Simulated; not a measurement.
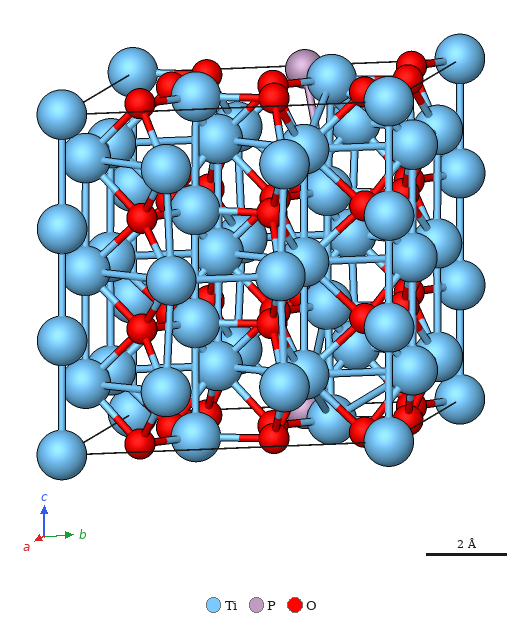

The structure (ball-and-stick view of the cell of the calculation, seen slightly off an axis). An atom can appear more than once, as a periodic image.

Single-point calculation, with input and output: Ti27PO26 (charge −1) (part 1 of 3)

The run: single-point calculation of Ti27PO26 (defect cell, 54 atoms in the cell, total charge −1). Method and program: DFT PBE, scalar-relativistic, plane waves, PAW, spin-polarised.

The structure derives from a Materials Project entry.

Input file
```yaml
crystal:
  lattice:
    - [7.483632, 4.320677, 0.0]
    - [-7.483632, 4.320677, 0.0]
    - [0.0, 0.0, 8.61994]
  atoms:
    - { symbol: Ti, position: [-0.0059936118, 0.3157357785, 0.1728261762], spin: 0.2 }
    - { symbol: Ti, position: [-0.0002289623, 0.3327642371, 0.4999806018] }
    - { symbol: Ti, position: [-0.005968677, 0.315745622, 0.8271114725], spin: 0.2 }
    - { symbol: Ti, position: [0.3346138529, 0.0037800948, 0.166643776] }
    - { symbol: Ti, position: [0.3340212214, 0.0008999993, 0.499975213] }
    - { symbol: Ti, position: [0.3346110236, 0.0037725545, 0.8333111205] }
    - { symbol: Ti, position: [0.6656484882, 0.6664414273, 0.1686744473] }
    - { symbol: Ti, position: [0.6632904706, 0.6657761129, 0.4999772064] }
    - { symbol: Ti, position: [0.6656472681, 0.6664480048, 0.8312744818] }
    - { symbol: Ti, position: [-0.0059765574, 0.6781002489, 0.172839036], spin: 0.2 }
    - { symbol: Ti, position: [-0.0002381429, 0.6668140694, 0.4999791964] }
    - { symbol: Ti, position: [-0.0059823815, 0.678088183, 0.8271154053], spin: 0.2 }
    - { symbol: Ti, position: [0.3346120164, 0.3306470318, 0.1666409986] }
    - { symbol: Ti, position: [0.3340214253, 0.3329283765, 0.4999808799] }
    - { symbol: Ti, position: [0.3346072684, 0.3306441057, 0.8333073562] }
    - { symbol: Ti, position: [0.6656437382, -0.000990998, 0.1686749613] }
    - { symbol: Ti, position: [0.6632935832, -0.0026709515, 0.4999768764] }
    - { symbol: Ti, position: [0.665658523, -0.0009671861, 0.8312746963] }
    - { symbol: Ti, position: [-0.0053979112, -0.0027937637, -2.27079e-05] }
    - { symbol: Ti, position: [-0.002675602, -0.0014308263, 0.3356423718] }
    - { symbol: Ti, position: [-0.0026801102, -0.001439511, 0.664312191] }
    - { symbol: Ti, position: [0.3760058617, 0.6879157087, -1.93844e-05], spin: 0.2 }
    - { symbol: Ti, position: [0.3313292196, 0.6655669122, 0.3326765534] }
    - { symbol: Ti, position: [0.331338808, 0.6655781227, 0.6672834478] }
    - { symbol: Ti, position: [0.6765676512, 0.3381954428, -2.62713e-05] }
    - { symbol: Ti, position: [0.667263874, 0.3335348285, 0.3338853428] }
    - { symbol: Ti, position: [0.6672636799, 0.3335339253, 0.6660618936] }
    - { symbol: P, position: [0.0856352493, 0.5427312705, -1.98356e-05], spin: 0.2 }
    - { symbol: O, position: [0.0682562768, 0.534039096, 0.3366195067] }
    - { symbol: O, position: [0.068268684, 0.5340402601, 0.6633353341] }
    - { symbol: O, position: [0.4114796099, 0.205642756, -2.56447e-05] }
    - { symbol: O, position: [0.4056643526, 0.2027325124, 0.3338036651] }
    - { symbol: O, position: [0.4056602784, 0.2027361099, 0.6661456343] }
    - { symbol: O, position: [0.7315456278, 0.8656813601, -2.37187e-05] }
    - { symbol: O, position: [0.7342212811, 0.8670126366, 0.3347592648] }
    - { symbol: O, position: [0.7342235597, 0.8670183692, 0.6651950553] }
    - { symbol: O, position: [0.1319123676, 0.8789405953, -1.91931e-05] }
    - { symbol: O, position: [0.1327742935, 0.872348183, 0.3360287958] }
    - { symbol: O, position: [0.1327763748, 0.8723457942, 0.66392612] }
    - { symbol: O, position: [0.4708853306, 0.5290119966, -2.75272e-05] }
    - { symbol: O, position: [0.4622480959, 0.533601324, 0.3338479255] }
    - { symbol: O, position: [0.4622508413, 0.5336088545, 0.6661075596] }
    - { symbol: O, position: [0.7961761107, 0.1930198746, -2.35178e-05] }
    - { symbol: O, position: [0.7949128174, 0.1986201994, 0.3373382501] }
    - { symbol: O, position: [0.7949072242, 0.1986228003, 0.6626114241] }
    - { symbol: O, position: [0.1319006462, 0.2527744457, -2.62486e-05] }
    - { symbol: O, position: [0.1327780086, 0.2602456603, 0.3360232902] }
    - { symbol: O, position: [0.1327736999, 0.2602303689, 0.6639303823] }
    - { symbol: O, position: [0.4708980139, 0.9416923039, -2.32022e-05] }
    - { symbol: O, position: [0.462257346, 0.9284550734, 0.3338462896] }
    - { symbol: O, position: [0.4622545239, 0.9284587212, 0.6661077331] }
    - { symbol: O, position: [0.7961771871, 0.6029753497, -3.19156e-05] }
    - { symbol: O, position: [0.794898221, 0.5960927774, 0.3373372329] }
    - { symbol: O, position: [0.7948973536, 0.5960900802, 0.6626166037] }
magnetization:
  spin_polarized: true
total_charge: -1
basis:
  ecutwfc: 420
  fft_grid_basis: typed
kpoints:
  mp_grid: { grid: [3, 3, 2] }
hamiltonian:
  xc: pbe
  pseudopotentials: { kind: paw }
scf:
  occupations: { method: gaussian, width: 0.05 }
output:
  forces: true
  stress: false
  eigenvalues: true
  bader: true
  write_density: true
  volumetric_format: npy
  populations: true
```

Command:
```bash
dft run input.yaml --threads 8 --pin off --max-ram 16384MiB --backend cpu --events-out ev --progress --plain --runs-dir out
```

Output
```
Warning: at least one further symmetry operation maps every atom of the structure, as the run holds it, onto an atom to within 2.13e-5 (fractional), and is not used: no operation is sought that the atoms, as the run holds them, miss by more than 2.00e-5, twice crystal.symmetry.tolerance (1.0e-5). The run uses 1 unitary operations. The run imposes no operation that its atoms and lattice do not hold. Figures that only the operations left out would make equal are not made equal, and some can differ by far more than the structure misses those operations by: interpolated phonon frequencies and what the tetrahedron methods give by atom among them (crystal.symmetry.tolerance lists what is known). If the more symmetric structure is meant (of a frozen-density pass: in the run whose state it reads), write the positions to more decimals or symmetrise them. If the atoms are displaced on purpose, the operation is rightly left out
Engine: dft, aarch64-unknown-linux-gnu
Pseudopotentials: kind: paw
Pseudopotential: Ti, paw, valence charge 12, recommended cutoff 420 eV (normal), Ti.paw
Pseudopotential: P, paw, valence charge 5, recommended cutoff 420 eV (normal), P.paw
Pseudopotential: O, paw, valence charge 6, recommended cutoff 420 eV (normal), O.paw
Functional definition: PBE
  parameter kappa = 0.804
  parameter beta = 0.06672455060314922
  exchange = pbe_x(kappa = kappa, mu = beta*pi^2/3)
  correlation = pbe_c(beta = beta)
Crystal: 54 atoms, lattice volume = 557.440 Å³
Basis set: ecut = 420 eV, 10907 PW (Γ), exchange–correlation on 120×120×120 points (8 copies of the dense FFT grid, shifted against one another)
Bands: 298, of which v1, the nominal top of the filled ones, is band 243 counted from 1 (242 counted from 0)
Symmetry: 1 space group operations
Space group: P1 (ITA 1), of the structure as read, at distance tolerance 8.2e-5 Å
Magnetic group: BNS 1.1 (UNI 1), of the structure as read, at distance tolerance 8.2e-5 Å
k-points: 10 of 18 (time reversal used)
Non-local potential: Ti, projectors of the file, l = 0: 3, l = 1: 2, l = 2: 3, l = 3: 1
Non-local potential: P, projectors of the file, l = 0: 2, l = 1: 2, l = 2: 2
Non-local potential: O, projectors of the file, l = 0: 2, l = 1: 2, l = 2: 1
PAW form: soft (Blöchl's): semilocal exchange-correlation on the pseudo side does not see the compensation charge
PAW one-centre angular grid: Ti, 590 points (default); XC on 64 Gauss nodes
PAW one-centre angular grid: P, 110 points (default); XC on 64 Gauss nodes
PAW one-centre angular grid: O, 110 points (default); XC on 64 Gauss nodes
Initial density: superposition of atomic densities (chi_scale 0.1, normalization cell, long waves kept (reshape's long-wave potential 0.28 eV rms))
Starting moments: Σ|m| = 1.2 μB on 6 of 54 sites
Initial wavefunctions: pseudopotential atomic-orbital guess
Functional: x = pbe(κ = 0.804, μ = 0.2195149727645171), c = pbe(β = 0.06672455060314922)
SCF iter   1: F=—  HF=-83054.437206 eV  |F-HF|=—  |Δ(HF+E_count)|=         —  Δρ=5.58e-2 (↑5.48e-2 ↓5.58e-2)  dr2=1.19e2  dr2_m=8.50e-2  M=0.058 μB ∫|m|=0.177 μB  β_m=0.30  ethr=3.10e-3  ⟨swp⟩=7.0  Hψ=24165  notcnv=0  defer=19
Mixer restart at iter 1: flushing history
preconditioner: auto → Kerker (q_TF=auto, 2.667 Å⁻¹)  [metal: Δε(μ)=0.006 eV  Ē_g=9.116 eV  σ=0.050 eV  W_gap=0.07  n_scr=198 (ndim 8)  ℏωp=25.8 eV  f_vac=0.000  D(μ)=14.69/eV (n_scr^D=82)]
spin=Collinear: Kerker preconditioning applied to the charge; magnetization (m = ρ↑ − ρ↓) channel mixes plain (no charge-response kernel on spin).
SCF iter   2: F=—  HF=-83049.105531 eV  |F-HF|=—  |Δ(HF+E_count)|=    5.33e0  Δρ=2.49e-2 (↑2.30e-2 ↓2.49e-2)  dr2=2.26e1  dr2_m=4.45e-2  M=0.034 μB ∫|m|=0.150 μB  β_m=0.32  ethr=3.10e-3  ⟨swp⟩=3.2  Hψ=11448  notcnv=0  defer=964
SCF iter   3: F=—  HF=-83051.711220 eV  |F-HF|=—  |Δ(HF+E_count)|=    2.61e0  Δρ=1.68e-2 (↑1.51e-2 ↓1.68e-2)  dr2=1.74e1  dr2_m=2.17e-2  M=0.028 μB ∫|m|=0.129 μB  β_m=0.58  ethr=3.10e-3  ⟨swp⟩=2.8  Hψ=7070  notcnv=0  defer=936
SCF iter   4: F=—  HF=-83053.067479 eV  |F-HF|=—  |Δ(HF+E_count)|=    1.36e0  Δρ=9.62e-3 (↑9.48e-3 ↓9.62e-3)  dr2=6.24e0  dr2_m=1.34e-3  M=0.009 μB ∫|m|=0.066 μB  β_m=0.61  ethr=3.10e-3  ⟨swp⟩=3.0  Hψ=8433  notcnv=0  defer=936
SCF iter   5: F=—  HF=-83051.338579 eV  |F-HF|=—  |Δ(HF+E_count)|=    1.73e0  Δρ=6.63e-3 (↑6.53e-3 ↓6.63e-3)  dr2=1.66e0  dr2_m=2.76e-4  M=-0.003 μB ∫|m|=0.015 μB  β_m=0.68  ethr=1.28e-3  ⟨swp⟩=3.9  Hψ=9707  notcnv=0  defer=810
SCF iter   6: F=—  HF=-83052.143200 eV  |F-HF|=—  |Δ(HF+E_count)|=   8.05e-1  Δρ=5.95e-3 (↑5.95e-3 ↓5.93e-3)  dr2=1.39e0  dr2_m=2.47e-5  M=-0.001 μB ∫|m|=0.008 μB  β_m=0.56  ethr=3.42e-4  ⟨swp⟩=3.2  Hψ=11706  notcnv=0  defer=853
SCF iter   7: F=—  HF=-83052.083562 eV  |F-HF|=—  |Δ(HF+E_count)|=   5.96e-2  Δρ=1.66e-3 (↑1.66e-3 ↓1.66e-3)  dr2=1.43e-1  dr2_m=3.33e-6  M=0.000 μB ∫|m|=0.005 μB  β_m=0.64  ethr=2.86e-4  ⟨swp⟩=2.0  Hψ=6748  notcnv=0  defer=853
SCF iter   8: F=—  HF=-83052.096036 eV  |F-HF|=—  |Δ(HF+E_count)|=   1.25e-2  Δρ=1.04e-3 (↑1.03e-3 ↓1.04e-3)  dr2=3.73e-2  dr2_m=2.90e-6  M=0.000 μB ∫|m|=0.004 μB  β_m=0.64  ethr=2.94e-5  ⟨swp⟩=2.1  Hψ=9059  notcnv=0  defer=853
SCF iter   9: F=—  HF=-83052.095412 eV  |F-HF|=—  |Δ(HF+E_count)|=   6.24e-4  Δρ=5.20e-4 (↑5.13e-4 ↓5.20e-4)  dr2=1.42e-2  dr2_m=2.19e-6  M=0.000 μB ∫|m|=0.003 μB  β_m=0.61  ethr=7.68e-6  ⟨swp⟩=2.0  Hψ=8140  notcnv=0  defer=853
SCF iter  10: F=—  HF=-83052.093942 eV  |F-HF|=—  |Δ(HF+E_count)|=   1.47e-3  Δρ=2.38e-4 (↑2.38e-4 ↓2.34e-4)  dr2=3.65e-3  dr2_m=1.45e-7  M=0.000 μB ∫|m|=0.002 μB  β_m=0.61  ethr=2.92e-6  ⟨swp⟩=2.0  Hψ=6566  notcnv=0  defer=853
SCF iter  11: F=—  HF=-83052.093968 eV  |F-HF|=—  |Δ(HF+E_count)|=   2.58e-5  Δρ=1.42e-4 (↑1.42e-4 ↓1.41e-4)  dr2=9.66e-4  dr2_m=7.26e-8  M=0.000 μB ∫|m|=0.001 μB  β_m=0.59  ethr=7.50e-7  ⟨swp⟩=2.0  Hψ=7897  notcnv=0  defer=853
SCF iter  12: F=—  HF=-83052.093951 eV  |F-HF|=—  |Δ(HF+E_count)|=   1.70e-5  Δρ=6.15e-5 (↑6.06e-5 ↓6.15e-5)  dr2=2.52e-4  dr2_m=2.99e-8  M=0.000 μB ∫|m|=0.001 μB  β_m=0.64  ethr=1.99e-7  ⟨swp⟩=2.0  Hψ=8146  notcnv=0  defer=853
SCF iter  13: F=—  HF=-83052.093982 eV  |F-HF|=—  |Δ(HF+E_count)|=   3.07e-5  Δρ=3.10e-5 (↑3.10e-5 ↓3.10e-5)  dr2=4.88e-5  dr2_m=2.80e-9  M=0.000 μB ∫|m|=0.000 μB  β_m=0.69  ethr=5.18e-8  ⟨swp⟩=2.0  Hψ=8806  notcnv=0  defer=853
SCF iter  14: F=—  HF=-83052.094179 eV  |F-HF|=—  |Δ(HF+E_count)|=   1.97e-4  Δρ=2.83e-5 (↑2.83e-5 ↓2.83e-5)  dr2=3.22e-5  dr2_m=5.01e-10  M=0.000 μB ∫|m|=0.000 μB  β_m=0.61  ethr=1.00e-8  ⟨swp⟩=2.0  Hψ=10446  notcnv=0  defer=853
SCF iter  15: F=—  HF=-83052.094177 eV  |F-HF|=—  |Δ(HF+E_count)|=   2.73e-6  Δρ=1.33e-5 (↑1.33e-5 ↓1.32e-5)  dr2=8.35e-6  dr2_m=2.85e-10  M=0.000 μB ∫|m|=0.000 μB  β_m=0.67  ethr=6.63e-9  ⟨swp⟩=2.0  Hψ=8972  notcnv=0  defer=853
SCF iter  16: F=—  HF=-83052.094178 eV  |F-HF|=—  |Δ(HF+E_count)|=   1.66e-6  Δρ=1.02e-5 (↑1.02e-5 ↓1.02e-5)  dr2=4.57e-6  dr2_m=3.46e-11  M=0.000 μB ∫|m|=0.000 μB  β_m=0.58  ethr=1.72e-9  ⟨swp⟩=2.0  Hψ=8729  notcnv=0  defer=853
SCF iter  17: F=—  HF=-83052.094178 eV  |F-HF|=—  |Δ(HF+E_count)|=   3.65e-7  Δρ=3.66e-6 (↑3.66e-6 ↓3.64e-6)  dr2=5.17e-7  dr2_m=1.87e-11  M=0.000 μB ∫|m|=0.000 μB  β_m=0.60  ethr=9.41e-10  ⟨swp⟩=2.0  Hψ=6562  notcnv=0  defer=853
SCF iter  18: F=—  HF=-83052.094178 eV  |F-HF|=—  |Δ(HF+E_count)|=   5.28e-8  Δρ=2.46e-6 (↑2.45e-6 ↓2.46e-6)  dr2=2.72e-7  dr2_m=4.16e-12  M=0.000 μB ∫|m|=0.000 μB  β_m=0.56  ethr=1.06e-10  ⟨swp⟩=2.2  Hψ=9076  notcnv=0  defer=853
SCF iter  19: F=—  HF=-83052.094178 eV  |F-HF|=—  |Δ(HF+E_count)|=   1.59e-8  Δρ=1.38e-6 (↑1.38e-6 ↓1.37e-6)  dr2=9.16e-8  dr2_m=3.01e-12  M=-0.000 μB ∫|m|=0.000 μB  β_m=0.58  ethr=5.60e-11  ⟨swp⟩=2.0  Hψ=8786  notcnv=0  defer=853
SCF iter  20: F=-83052.094178 eV  HF=-83052.094178 eV  |F-HF|=2.04e-8  |Δ(HF+E_count)|=   1.14e-8  Δρ=8.34e-7 (↑8.26e-7 ↓8.34e-7)  dr2=2.65e-8  dr2_m=1.05e-12  M=0.000 μB ∫|m|=0.000 μB  ethr=1.88e-11  ⟨swp⟩=12.9  Hψ=32839  notcnv=0
SCF 1 converged in 20 iterations: F = -83052.094178 eV  dr2 = 2.65e-8
  greatest PAW one-centre occupation: 0.999 electrons in one spin orbital (limit 2), on the Ti atom at site 18 (counted from 0), in its partial waves of l = 0
```

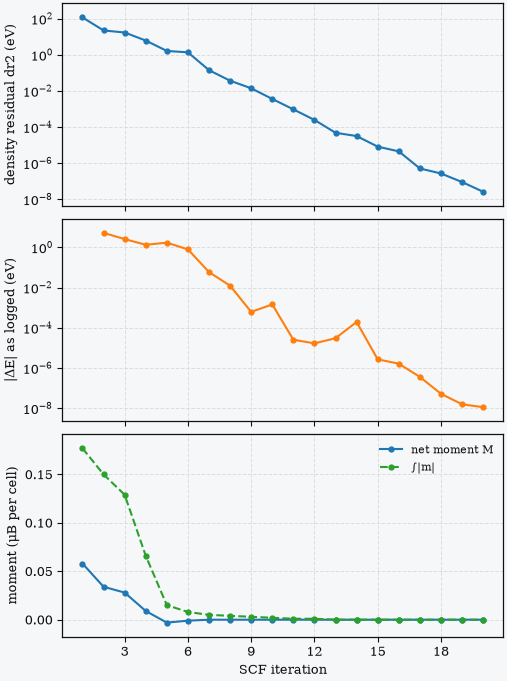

Convergence of the self-consistent field: density residual dr2, size of the energy change and magnetic moment against the SCF iteration. The residual falls at every step. The net moment stays at 0.0 μB per cell, and ∫|m| falls to zero.

```
WARN: the starting moments were not kept: the SCF closed with an absolute magnetisation of 5.9e-6 μB, where they sum to 1.2 μB in size (6 sites). That is at most 0.1 of that sum. Measured as dr2_m measures the in/out step, that magnetisation stands 8.2e-13 eV from none, at or under the dr2_threshold of 1.0e-7 eV: it is no larger than a step whose dr2_m would equal this threshold. The system may hold no moment; this SCF shows only that its start led to no more than that. To try another start: raise the starting moments (crystal.atoms[].spin, magnetization.per_species, magnetization.initial_magnetization, or on a non-collinear deck that types none of these the spinor_matrix: blocks that start its atoms; where the total moment is fixed, keep their sum and leave initial_magnetization as it is; typed ones take the place of any that the run laid by itself, positive ones on a crystal's lanthanoids without a Hubbard term where scf.initial_density.shell_occupations: [] is typed) or, if the notice of its spin-set hold's release reads "site moments contracting" or "site moments show no strong build", lengthen the hold (scf.mixing.spin_hold: { on: { confirm: 4 } }). Each may lead to a state that holds a moment. A second SCF, from the converged charge density, with the starting moments and any scf.initial_density.shell_occupations laid on it anew, would have followed, and was not run: the deck does not ask for one (magnetization.retry_lost_moments is false, the default). To let it run, set magnetization.retry_lost_moments: true and run the deck again, where that key's refused combinations let it; where memory then withholds it, that run's warning says so.
SCF converged after 20 iterations
Magnetization: 0.0000 μB (243.0000 up, 243.0000 down)
Absolute magnetization: 0.0000 μB (∫|ρ↑−ρ↓|, with the PAW one-centre terms)
Spin contamination: 0.0000 ħ² per cell (⟨S²⟩ above its minimum at these occupations)
Per-site moments (μB) at R_I (Å): [(3.156356098595976e-7, 0.8475755008273347), (4.500768292003294e-8, 0.8582351746754734), (3.1650918007177234e-7, 0.8475105513127722), (-4.528429307160144e-8, 0.8606669316705531), (-2.359730454027929e-8, 0.8577235646861072), (-6.342488893623025e-8, 0.8607080704765723), (-9.647943237820568e-8, 0.8560194947177565), (-2.430714926790939e-8, 0.8559993035416418), (-1.0938356536958985e-7, 0.8560032073995296), (3.1177189186307207e-7, 0.8475187958424961), (2.1906924406587138e-8, 0.8582322427933492), (3.256085563374396e-7, 0.8475406910654665), (-6.2020966292844e-8, 0.8607078129062092), (-3.5370222173275846e-8, 0.8577317690846592), (-4.0138036840129804e-8, 0.8606910965476169), (-1.0654923223706457e-7, 0.8560324409564298), (-4.638408682923967e-8, 0.8559943433512298), (-9.62356770157142e-8, 0.8559878213077131), (-1.38339123963712e-8, 0.7896672369702707), (-1.1109279011948995e-7, 0.8079461730016645), (-9.735201227038005e-8, 0.8079433674187394), (2.46254105315726e-7, 0.7916664853598042), (-5.178108277875298e-8, 0.8115367013165903), (-6.654590871451787e-8, 0.8115248637007995), (1.3204971687028852e-7, 0.8183263140637641), (-1.1010626808436569e-7, 0.8075573110056581), (-1.2576498376803395e-7, 0.8075692916052011), (-7.596729502516365e-8, 0.8963735656424177), (-3.932353872284845e-8, 0.8122267195368756), (-3.885688728057092e-8, 0.8122183356154156), (-1.5778382908551246e-8, 0.8183263140637641), (8.830867131734533e-9, 0.8075573110056581), (9.238398826654402e-9, 0.8075692916052011), (1.5649968476821843e-8, 0.8120548287892292), (2.3996712707737165e-8, 0.8122049255730875), (2.2340194928725e-8, 0.8121839716456883), (-5.097104661107448e-8, 0.7896922144988802), (-1.2847120948981463e-8, 0.8079461730016645), (-1.4003685723827326e-8, 0.807947544885562), (-2.9806811783942346e-8, 0.7916948046367455), (9.627767359050224e-9, 0.8115367013165903), (1.0732916776825557e-8, 0.8115270632010328), (-5.3787831186631065e-8, 0.8186569862355652), (-9.397006385762988e-9, 0.810729683230362), (-8.370429787468043e-9, 0.8107021284541909), (-5.030826325538278e-8, 0.7896672369702707), (-1.3397394969177979e-8, 0.8079634983744752), (-1.4896037447756037e-8, 0.8079433674187394), (-3.0113689003978505e-8, 0.7916664853598042), (1.0362947234078119e-8, 0.8115480298537763), (1.1265247060144204e-8, 0.8115248637007995), (-5.317258165982588e-8, 0.8186436695826922), (-9.47440104538451e-9, 0.8107129516292145), (-8.069530955227577e-9, 0.810707047153152)]
Free energy (F): -83052.094178 eV
Harris-Foulkes:  -83052.094178 eV  (|F-HF|=2.04e-8)
Internal energy: -83052.083280 eV  (E = F + TS)
E sigma→0 (E₀):  -83052.088729 eV
Entropy (-TS):   -0.010898 eV (-0.202 meV/atom)
Fermi energy:    16.246432 eV
--- Per-component energies (eV) ---
  E_band       = -3158.735954
  E_kinetic    = 12131.030156
  E_local      = -27120.520199  (includes V_loc(G=0)·N_el)
  E_nonlocal   = 1492.988558
  E_hartree    = 10890.001103
  E_xc         = -4669.658301
  E_vxc        = -5882.594736  (∫ρ·V_xc dr)
  E_paw        = -32975.764126  (= ΣΔE_a)
  E_vpaw       = -5559.707061  (= ΣTr[D̂ρ^β])
  E_aug_tail   = 0.066991  (compensation charges beyond the density's cutoff)
  E_ewald      = -42800.227462
  E_smearing   = -0.010898  (= −TS)
  E_closure    = -0.000000  (closes the sum)
  E_deformation_potential = -24.023279  (in the stress; not in F)
  Σ components = -83052.094178   (vs F -83052.094178, Δ=0.00e0)
```

Run time: the run behind this (54 atoms in its input) took 6.4 min on 8 threads of Arm Neoverse V1, with a peak memory of 7.1 GiB. The host was shared with other jobs. The program was a development build.
